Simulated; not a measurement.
# PdN (doublet): PBE, BLYP, r2SCAN, B97M-V, PBE0, B3LYP, wB97M-V over vertical spin and charge gaps, def2-QZVPP

How well do these functionals follow the top wave-function level for PdN (doublet) over vertical spin and charge gaps?

Computed with an electronic-structure code, Gaussian basis. Level: def2-QZVPP, all electrons in the functionals.

Plan: PBE, BLYP, r2SCAN, B97M-V, PBE0, B3LYP, wB97M-V, at charge 0, doublet; charge 0, quartet; charge 1, singlet; charge 1, triplet.

2 further runs of the same task are left out: 2 set aside as unsound or not needed.

**1. The system**

The geometry is a PBE0/def2-TZVP stationary point (not a proven minimum). No spin-orbit coupling is included. Elements past krypton take def2 core potentials.

2 atoms, charge 0, spin multiplicity 2.

Atoms are counted from 1 here; the program's logs count them from 0.

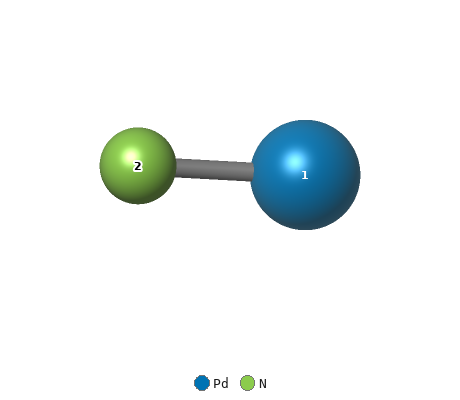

The structure; palladium blue, nitrogen green; atoms are numbered from 1 in the order of the file.

No dispersion term is added; B97M-V, wB97M-V hold VV10 nonlocal correlation. B3LYP takes the VWN-RPA correlation.

The geometry shown and the zero of energy belong to the point charge 0, doublet. The yardstick, UCCSD(T), and other wave-function levels (R restricted, U unrestricted, valence and pair active spaces) come from earlier runs.

**2. PBE, charge 0, doublet**

Contents of in.yaml:

```yaml
crystal:
  periodic: [false, false, false]
  atoms:
    - {symbol: Pd, position_ang: [0.000000, 0.000000, 0.000000]}
    - {symbol: N, position_ang: [0.000000, 0.000000, 1.796800]}
basis:
  gaussian: {orbitals: "def2-QZVPP.json"}
magnetization: {spin_polarized: true, initial_magnetization: 1}
hamiltonian: {xc: {name: PBE}}
output: {orbitals: {seedname: orbitals}}
```

Run with:

```sh
> dft run in.yaml --threads 2 --pin off --events-out ev --progress --plain --max-ram 24576MiB --backend cuda --devices 0, --max-vram 18GiB
```

The log of the run, cut to the lines that bear on the results:

```text
Functional definition: PBE
  name "PBE"
  cite "Perdew, Burke & Ernzerhof, Phys. Rev. Lett. 77, 3865 (1996) doi:10.1103/PhysRevLett.77.3865"
  parent pbe
[...]
573 factors; their error is unknown
[...]
mean field -4966.62580446 eV, -182.5201318139 hartree, gradient 2.8e-6 eV, S^2 1.758296; 18 other end points of the search recorded, 0 dependent functions left out
reference -4966.62584713 eV, -182.5201333821 hartree; 13, 12 occupied and 132, 133 virtual orbitals, 573 factors
Total energy: -4966.62584713 eV, -182.5201333821 hartree
```

Wall time 31 s (1 × H100 (card shared with other runs) with 2 threads of AMD EPYC 7R13, shared host); peak host memory 0.81 GiB.

From the report: ⟨S²⟩ of the determinant 1.758 (pure doublet: 0.75). The determinant is far from a pure spin state, so its energy mixes those of several spin states (harmless only where they are near-degenerate, as at dissociation).

**3. PBE, charge 0, quartet**

Edit in.yaml of step 2 so:

```diff
@@ -7,3 +7,3 @@
   gaussian: {orbitals: "def2-QZVPP.json"}
-magnetization: {spin_polarized: true, initial_magnetization: 1}
+magnetization: {spin_polarized: true, initial_magnetization: 3}
 hamiltonian: {xc: {name: PBE}}
```

The command is unchanged.

The log of the run, cut to the lines that bear on the results:

```text
Functional definition: PBE
  name "PBE"
  cite "Perdew, Burke & Ernzerhof, Phys. Rev. Lett. 77, 3865 (1996) doi:10.1103/PhysRevLett.77.3865"
  parent pbe
[...]
573 factors; their error is unknown
[...]
mean field -4966.92206702 eV, -182.5310192621 hartree, gradient 4.8e-5 eV, S^2 3.760853; 3 other end points of the search recorded, 0 dependent functions left out
reference -4966.92211698 eV, -182.5310210984 hartree; 14, 11 occupied and 131, 134 virtual orbitals, 573 factors
Total energy: -4966.92211698 eV, -182.5310210984 hartree
```

It took 3.2 s on 1 × H100 (card shared with other runs) with 2 threads of AMD EPYC 7R13, shared host; peak host memory 0.8 GiB.

From the report: ⟨S²⟩ of the determinant 3.761 (pure quartet: 3.75).

From charge 0, doublet: -6.8 kcal/mol.

**4. PBE, charge 1, singlet**

Edit in.yaml of step 3 so:

```diff
@@ -7,3 +7,4 @@
   gaussian: {orbitals: "def2-QZVPP.json"}
-magnetization: {spin_polarized: true, initial_magnetization: 3}
+total_charge: 1
+magnetization: {spin_polarized: true, initial_magnetization: 0}
 hamiltonian: {xc: {name: PBE}}
```

Launched as before.

The log of the run, cut to the lines that bear on the results:

```text
Functional definition: PBE
  name "PBE"
  cite "Perdew, Burke & Ernzerhof, Phys. Rev. Lett. 77, 3865 (1996) doi:10.1103/PhysRevLett.77.3865"
  parent pbe
[...]
573 factors; their error is unknown
[...]
mean field -4957.36820305 eV, -182.1799212371 hartree, gradient 1.9e-6 eV, S^2 1.004093; 21 other end points of the search recorded, 0 dependent functions left out
reference -4957.36823244 eV, -182.1799223174 hartree; 12, 12 occupied and 133, 133 virtual orbitals, 573 factors
Total energy: -4957.36823244 eV, -182.1799223174 hartree
```

It took 19 s on 1 × H100 (card shared with other runs) with 2 threads of AMD EPYC 7R13, shared host; peak host memory 0.8 GiB.

From the report: ⟨S²⟩ of the determinant 1.004 (pure singlet: 0.00). The determinant is far from a pure spin state, so its energy mixes those of several spin states (harmless only where they are near-degenerate, as at dissociation).

From charge 0, doublet: +213.5 kcal/mol.

**5. PBE, charge 1, triplet**

Edit in.yaml of step 4 so:

```diff
@@ -8,3 +8,3 @@
 total_charge: 1
-magnetization: {spin_polarized: true, initial_magnetization: 0}
+magnetization: {spin_polarized: true, initial_magnetization: 2}
 hamiltonian: {xc: {name: PBE}}
```

The command is unchanged.

The log of the run, cut to the lines that bear on the results:

```text
Functional definition: PBE
  name "PBE"
  cite "Perdew, Burke & Ernzerhof, Phys. Rev. Lett. 77, 3865 (1996) doi:10.1103/PhysRevLett.77.3865"
  parent pbe
[...]
573 factors; their error is unknown
[...]
mean field -4957.78045095 eV, -182.1950710680 hartree, gradient 2.4e-6 eV, S^2 2.029944; 11 other end points of the search recorded, 0 dependent functions left out
reference -4957.78048036 eV, -182.1950721490 hartree; 13, 11 occupied and 132, 134 virtual orbitals, 573 factors
Total energy: -4957.78048036 eV, -182.1950721490 hartree
```

Wall time 9 s (1 × H100 (card shared with other runs) with 2 threads of AMD EPYC 7R13, shared host); peak host memory 0.81 GiB.

From the report: ⟨S²⟩ of the determinant 2.030 (pure triplet: 2.00).

From charge 0, doublet: +204.0 kcal/mol.

**6. BLYP, charge 0, doublet**

Contents of in.yaml:

```yaml
crystal:
  periodic: [false, false, false]
  atoms:
    - {symbol: Pd, position_ang: [0.000000, 0.000000, 0.000000]}
    - {symbol: N, position_ang: [0.000000, 0.000000, 1.796800]}
basis:
  gaussian: {orbitals: "def2-QZVPP.json"}
magnetization: {spin_polarized: true, initial_magnetization: 1}
hamiltonian: {xc: {name: BLYP}}
```

Same command.

The log of the run, cut to the lines that bear on the results:

```text
Functional definition: BLYP
  name "BLYP"
  cite "Becke, Phys. Rev. A 38, 3098 (1988) doi:10.1103/PhysRevA.38.3098"
  cite "Lee, Yang & Parr, Phys. Rev. B 37, 785 (1988) doi:10.1103/PhysRevB.37.785"
[...]
573 factors; their error is unknown
[...]
mean field -4966.99336526 eV, -182.5336394243 hartree, gradient 6.0e-6 eV, S^2 1.757643; 18 other end points of the search recorded, 0 dependent functions left out
reference -4966.99362379 eV, -182.5336489250 hartree; 13, 12 occupied and 132, 133 virtual orbitals, 573 factors
Total energy: -4966.99362379 eV, -182.5336489250 hartree
```

It took 48 s on 1 × H100 (card shared with other runs) with 2 threads of AMD EPYC 7R13, shared host; peak host memory 0.8 GiB.

From the report: ⟨S²⟩ of the determinant 1.758 (pure doublet: 0.75). The determinant is far from a pure spin state, so its energy mixes those of several spin states (harmless only where they are near-degenerate, as at dissociation).

**7. BLYP, charge 0, quartet**

Edit in.yaml of step 6 so:

```diff
@@ -7,3 +7,3 @@
   gaussian: {orbitals: "def2-QZVPP.json"}
-magnetization: {spin_polarized: true, initial_magnetization: 1}
+magnetization: {spin_polarized: true, initial_magnetization: 3}
 hamiltonian: {xc: {name: BLYP}}
```

Same command.

The log of the run, cut to the lines that bear on the results:

```text
Functional definition: BLYP
  name "BLYP"
  cite "Becke, Phys. Rev. A 38, 3098 (1988) doi:10.1103/PhysRevA.38.3098"
  cite "Lee, Yang & Parr, Phys. Rev. B 37, 785 (1988) doi:10.1103/PhysRevB.37.785"
[...]
573 factors; their error is unknown
[...]
mean field -4967.25542702 eV, -182.5432700162 hartree, gradient 7.5e-5 eV, S^2 3.761161; 3 other end points of the search recorded, 0 dependent functions left out
reference -4967.25569244 eV, -182.5432797705 hartree; 14, 11 occupied and 131, 134 virtual orbitals, 573 factors
Total energy: -4967.25569244 eV, -182.5432797705 hartree
```

Wall time 3.6 s (1 × H100 (card shared with other runs) with 2 threads of AMD EPYC 7R13, shared host); peak host memory 0.79 GiB.

From the report: ⟨S²⟩ of the determinant 3.761 (pure quartet: 3.75).

From charge 0, doublet: -6.0 kcal/mol.

**8. BLYP, charge 1, singlet**

Edit in.yaml of step 7 so:

```diff
@@ -7,3 +7,4 @@
   gaussian: {orbitals: "def2-QZVPP.json"}
-magnetization: {spin_polarized: true, initial_magnetization: 3}
+total_charge: 1
+magnetization: {spin_polarized: true, initial_magnetization: 0}
 hamiltonian: {xc: {name: BLYP}}
```

The command is unchanged.

The log of the run, cut to the lines that bear on the results:

```text
Functional definition: BLYP
  name "BLYP"
  cite "Becke, Phys. Rev. A 38, 3098 (1988) doi:10.1103/PhysRevA.38.3098"
  cite "Lee, Yang & Parr, Phys. Rev. B 37, 785 (1988) doi:10.1103/PhysRevB.37.785"
[...]
573 factors; their error is unknown
[...]
mean field -4957.77944443 eV, -182.1950340793 hartree, gradient 6.8e-6 eV, S^2 1.004811; 25 other end points of the search recorded, 0 dependent functions left out
reference -4957.77968389 eV, -182.1950428790 hartree; 12, 12 occupied and 133, 133 virtual orbitals, 573 factors
Total energy: -4957.77968389 eV, -182.1950428790 hartree
```

Run time: 30 s. Hardware: 1 × H100 (card shared with other runs) with 2 threads of AMD EPYC 7R13, shared host; peak host memory 0.81 GiB.

From the report: ⟨S²⟩ of the determinant 1.005 (pure singlet: 0.00). The determinant is far from a pure spin state, so its energy mixes those of several spin states (harmless only where they are near-degenerate, as at dissociation).

From charge 0, doublet: +212.5 kcal/mol.

**9. BLYP, charge 1, triplet**

Edit in.yaml of step 8 so:

```diff
@@ -8,3 +8,3 @@
 total_charge: 1
-magnetization: {spin_polarized: true, initial_magnetization: 0}
+magnetization: {spin_polarized: true, initial_magnetization: 2}
 hamiltonian: {xc: {name: BLYP}}
```

The command is unchanged.

The log of the run, cut to the lines that bear on the results:

```text
Functional definition: BLYP
  name "BLYP"
  cite "Becke, Phys. Rev. A 38, 3098 (1988) doi:10.1103/PhysRevA.38.3098"
  cite "Lee, Yang & Parr, Phys. Rev. B 37, 785 (1988) doi:10.1103/PhysRevB.37.785"
[...]
573 factors; their error is unknown
[...]
mean field -4958.16631833 eV, -182.2092514326 hartree, gradient 9.0e-7 eV, S^2 2.028094; 7 other end points of the search recorded, 0 dependent functions left out
reference -4958.16655542 eV, -182.2092601457 hartree; 13, 11 occupied and 132, 134 virtual orbitals, 573 factors
Total energy: -4958.16655542 eV, -182.2092601457 hartree
```

It took 9.5 s on 1 × H100 (card shared with other runs) with 2 threads of AMD EPYC 7R13, shared host; peak host memory 0.8 GiB.

From the report: ⟨S²⟩ of the determinant 2.028 (pure triplet: 2.00).

From charge 0, doublet: +203.6 kcal/mol.

**10. r2SCAN, charge 0, doublet**

Contents of in.yaml:

```yaml
crystal:
  periodic: [false, false, false]
  atoms:
    - {symbol: Pd, position_ang: [0.000000, 0.000000, 0.000000]}
    - {symbol: N, position_ang: [0.000000, 0.000000, 1.796800]}
basis:
  gaussian: {orbitals: "def2-QZVPP.json"}
magnetization: {spin_polarized: true, initial_magnetization: 1}
hamiltonian: {xc: {name: r2SCAN}}
```

The command is unchanged.

The log of the run, cut to the lines that bear on the results:

```text
Functional definition: r2SCAN
  name "r2SCAN"
  cite "Furness, Kaplan, Ning, Perdew & Sun, J. Phys. Chem. Lett. 11, 8208 (2020) doi:10.1021/acs.jpclett.0c02405"
  cite "Furness, Kaplan, Ning, Perdew & Sun, J. Phys. Chem. Lett. 11, 9248 (2020) doi:10.1021/acs.jpclett.0c03077"
  parent r2scan
[...]
573 factors; their error is unknown
[...]
mean field -4968.03895720 eV, -182.5720642192 hartree, gradient 1.1e-5 eV, S^2 1.767594; 13 other end points of the search recorded, 0 dependent functions left out
reference -4968.03897806 eV, -182.5720649861 hartree; 13, 12 occupied and 132, 133 virtual orbitals, 573 factors
Total energy: -4968.03897806 eV, -182.5720649861 hartree
```

Wall time 34 s (1 × H100 (card shared with other runs) with 2 threads of AMD EPYC 7R13, shared host); peak host memory 0.82 GiB.

From the report: ⟨S²⟩ of the determinant 1.768 (pure doublet: 0.75). The determinant is far from a pure spin state, so its energy mixes those of several spin states (harmless only where they are near-degenerate, as at dissociation).

**11. r2SCAN, charge 0, quartet**

Edit in.yaml of step 10 so:

```diff
@@ -7,3 +7,3 @@
   gaussian: {orbitals: "def2-QZVPP.json"}
-magnetization: {spin_polarized: true, initial_magnetization: 1}
+magnetization: {spin_polarized: true, initial_magnetization: 3}
 hamiltonian: {xc: {name: r2SCAN}}
```

The command is unchanged.

The log of the run, cut to the lines that bear on the results:

```text
Functional definition: r2SCAN
  name "r2SCAN"
  cite "Furness, Kaplan, Ning, Perdew & Sun, J. Phys. Chem. Lett. 11, 8208 (2020) doi:10.1021/acs.jpclett.0c02405"
  cite "Furness, Kaplan, Ning, Perdew & Sun, J. Phys. Chem. Lett. 11, 9248 (2020) doi:10.1021/acs.jpclett.0c03077"
  parent r2scan
[...]
573 factors; their error is unknown
[...]
mean field -4968.34517993 eV, -182.5833176973 hartree, gradient 5.9e-5 eV, S^2 3.774970; 0 other end points of the search recorded, 0 dependent functions left out
reference -4968.34520098 eV, -182.5833184706 hartree; 14, 11 occupied and 131, 134 virtual orbitals, 573 factors
Total energy: -4968.34520098 eV, -182.5833184706 hartree
```

Run time: 2.7 s. Hardware: 1 × H100 (card shared with other runs) with 2 threads of AMD EPYC 7R13, shared host; peak host memory 0.81 GiB.

From the report: ⟨S²⟩ of the determinant 3.775 (pure quartet: 3.75).

From charge 0, doublet: -7.1 kcal/mol.

**12. r2SCAN, charge 1, singlet**

Edit in.yaml of step 11 so:

```diff
@@ -7,3 +7,4 @@
   gaussian: {orbitals: "def2-QZVPP.json"}
-magnetization: {spin_polarized: true, initial_magnetization: 3}
+total_charge: 1
+magnetization: {spin_polarized: true, initial_magnetization: 0}
 hamiltonian: {xc: {name: r2SCAN}}
```

Same command.

The log of the run, cut to the lines that bear on the results:

```text
Functional definition: r2SCAN
  name "r2SCAN"
  cite "Furness, Kaplan, Ning, Perdew & Sun, J. Phys. Chem. Lett. 11, 8208 (2020) doi:10.1021/acs.jpclett.0c02405"
  cite "Furness, Kaplan, Ning, Perdew & Sun, J. Phys. Chem. Lett. 11, 9248 (2020) doi:10.1021/acs.jpclett.0c03077"
  parent r2scan
[...]
573 factors; their error is unknown
[...]
mean field -4958.78797050 eV, -182.2320967285 hartree, gradient 4.0e-6 eV, S^2 1.008893; 23 other end points of the search recorded, 0 dependent functions left out
reference -4958.78798035 eV, -182.2320970906 hartree; 12, 12 occupied and 133, 133 virtual orbitals, 573 factors
Total energy: -4958.78798035 eV, -182.2320970906 hartree
```

Run time: 19 s. Hardware: 1 × H100 (card shared with other runs) with 2 threads of AMD EPYC 7R13, shared host; peak host memory 0.84 GiB.

From the report: ⟨S²⟩ of the determinant 1.009 (pure singlet: 0.00). The determinant is far from a pure spin state, so its energy mixes those of several spin states (harmless only where they are near-degenerate, as at dissociation).

From charge 0, doublet: +213.3 kcal/mol.

**13. r2SCAN, charge 1, triplet**

Edit in.yaml of step 12 so:

```diff
@@ -8,3 +8,3 @@
 total_charge: 1
-magnetization: {spin_polarized: true, initial_magnetization: 0}
+magnetization: {spin_polarized: true, initial_magnetization: 2}
 hamiltonian: {xc: {name: r2SCAN}}
```

The command is unchanged.

The log of the run, cut to the lines that bear on the results:

```text
Functional definition: r2SCAN
  name "r2SCAN"
  cite "Furness, Kaplan, Ning, Perdew & Sun, J. Phys. Chem. Lett. 11, 8208 (2020) doi:10.1021/acs.jpclett.0c02405"
  cite "Furness, Kaplan, Ning, Perdew & Sun, J. Phys. Chem. Lett. 11, 9248 (2020) doi:10.1021/acs.jpclett.0c03077"
  parent r2scan
[...]
573 factors; their error is unknown
[...]
mean field -4959.29785733 eV, -182.2508347239 hartree, gradient 1.7e-5 eV, S^2 2.081582; 5 other end points of the search recorded, 0 dependent functions left out
reference -4959.29786713 eV, -182.2508350843 hartree; 13, 11 occupied and 132, 134 virtual orbitals, 573 factors
Total energy: -4959.29786713 eV, -182.2508350843 hartree
```

It took 7 s on 1 × H100 (card shared with other runs) with 2 threads of AMD EPYC 7R13, shared host; peak host memory 0.81 GiB.

From the report: ⟨S²⟩ of the determinant 2.082 (pure triplet: 2.00).

From charge 0, doublet: +201.6 kcal/mol.

**14. B97M-V, charge 0, doublet**

Contents of in.yaml:

```yaml
crystal:
  periodic: [false, false, false]
  atoms:
    - {symbol: Pd, position_ang: [0.000000, 0.000000, 0.000000]}
    - {symbol: N, position_ang: [0.000000, 0.000000, 1.796800]}
basis:
  gaussian: {orbitals: "def2-QZVPP.json"}
magnetization: {spin_polarized: true, initial_magnetization: 1}
hamiltonian: {xc: {name: B97M-V}}
```

Launched as before.

The log of the run, cut to the lines that bear on the results:

```text
Functional definition: B97M-V
  name "B97M-V"
  cite "Mardirossian & Head-Gordon, J. Chem. Phys. 142, 074111 (2015) doi:10.1063/1.4907719"
  cite "Becke, J. Chem. Phys. 107, 8554 (1997) doi:10.1063/1.475007"
  cite "Vydrov & Van Voorhis, J. Chem. Phys. 133, 244103 (2010) doi:10.1063/1.3521275"
  # Of w^i u^j: cxij and so on, Table III.
[...]
  gx(w, u) = cx00 + cx01*u + cx02*u^2 + (cx10 + cx11*u)*w
[...]
  gos(w, u) = cos00 + cos01*u + cos03*u^3 + cos10*w + cos32*w^3*u^2
[...]
      + integral(e_c_pw_mod_opposite_spin*gos(b97_w_opposite, b97_u_opposite)) + vv10(b, c)
573 factors; their error is unknown
[...]
mean field -4966.78719252 eV, -182.5260627159 hartree, gradient 1.2e-5 eV, S^2 1.764722; 17 other end points of the search recorded, 0 dependent functions left out
reference -4966.78725398 eV, -182.5260649743 hartree; 13, 12 occupied and 132, 133 virtual orbitals, 573 factors
Total energy: -4966.78725398 eV, -182.5260649743 hartree
```

It took 69 s on 1 × H100 (card shared with other runs) with 2 threads of AMD EPYC 7R13, shared host; peak host memory 0.88 GiB.

From the report: ⟨S²⟩ of the determinant 1.765 (pure doublet: 0.75). The determinant is far from a pure spin state, so its energy mixes those of several spin states (harmless only where they are near-degenerate, as at dissociation).

**15. B97M-V, charge 0, quartet**

Edit in.yaml of step 14 so:

```diff
@@ -7,3 +7,3 @@
   gaussian: {orbitals: "def2-QZVPP.json"}
-magnetization: {spin_polarized: true, initial_magnetization: 1}
+magnetization: {spin_polarized: true, initial_magnetization: 3}
 hamiltonian: {xc: {name: B97M-V}}
```

The command is unchanged.

The log of the run, cut to the lines that bear on the results:

```text
Functional definition: B97M-V
  name "B97M-V"
  cite "Mardirossian & Head-Gordon, J. Chem. Phys. 142, 074111 (2015) doi:10.1063/1.4907719"
  cite "Becke, J. Chem. Phys. 107, 8554 (1997) doi:10.1063/1.475007"
  cite "Vydrov & Van Voorhis, J. Chem. Phys. 133, 244103 (2010) doi:10.1063/1.3521275"
  # Of w^i u^j: cxij and so on, Table III.
[...]
  gx(w, u) = cx00 + cx01*u + cx02*u^2 + (cx10 + cx11*u)*w
[...]
  gos(w, u) = cos00 + cos01*u + cos03*u^3 + cos10*w + cos32*w^3*u^2
[...]
      + integral(e_c_pw_mod_opposite_spin*gos(b97_w_opposite, b97_u_opposite)) + vv10(b, c)
573 factors; their error is unknown
[...]
mean field -4967.11468440 eV, -182.5380978206 hartree, gradient 4.2e-5 eV, S^2 3.770657; 0 other end points of the search recorded, 0 dependent functions left out
reference -4967.11475420 eV, -182.5381003855 hartree; 14, 11 occupied and 131, 134 virtual orbitals, 573 factors
Total energy: -4967.11475420 eV, -182.5381003855 hartree
```

It took 3 s on 1 × H100 (card shared with other runs) with 2 threads of AMD EPYC 7R13, shared host; peak host memory 0.86 GiB.

From the report: ⟨S²⟩ of the determinant 3.771 (pure quartet: 3.75).

From charge 0, doublet: -7.6 kcal/mol.

**16. B97M-V, charge 1, singlet**

Edit in.yaml of step 15 so:

```diff
@@ -7,3 +7,4 @@
   gaussian: {orbitals: "def2-QZVPP.json"}
-magnetization: {spin_polarized: true, initial_magnetization: 3}
+total_charge: 1
+magnetization: {spin_polarized: true, initial_magnetization: 0}
 hamiltonian: {xc: {name: B97M-V}}
```

The command is unchanged.

The log of the run, cut to the lines that bear on the results:

```text
Functional definition: B97M-V
  name "B97M-V"
  cite "Mardirossian & Head-Gordon, J. Chem. Phys. 142, 074111 (2015) doi:10.1063/1.4907719"
  cite "Becke, J. Chem. Phys. 107, 8554 (1997) doi:10.1063/1.475007"
  cite "Vydrov & Van Voorhis, J. Chem. Phys. 133, 244103 (2010) doi:10.1063/1.3521275"
  # Of w^i u^j: cxij and so on, Table III.
[...]
  gx(w, u) = cx00 + cx01*u + cx02*u^2 + (cx10 + cx11*u)*w
[...]
  gos(w, u) = cos00 + cos01*u + cos03*u^3 + cos10*w + cos32*w^3*u^2
[...]
      + integral(e_c_pw_mod_opposite_spin*gos(b97_w_opposite, b97_u_opposite)) + vv10(b, c)
573 factors; their error is unknown
[...]
mean field -4957.58037320 eV, -182.1877183463 hartree, gradient 8.7e-6 eV, S^2 1.007862; 20 other end points of the search recorded, 0 dependent functions left out
reference -4957.58041523 eV, -182.1877198912 hartree; 12, 12 occupied and 133, 133 virtual orbitals, 573 factors
Total energy: -4957.58041523 eV, -182.1877198912 hartree
```

It took 22 s on 1 × H100 (card shared with other runs) with 2 threads of AMD EPYC 7R13, shared host; peak host memory 0.88 GiB.

From the report: ⟨S²⟩ of the determinant 1.008 (pure singlet: 0.00). The determinant is far from a pure spin state, so its energy mixes those of several spin states (harmless only where they are near-degenerate, as at dissociation).

From charge 0, doublet: +212.3 kcal/mol.

[end of part 1 of 2]
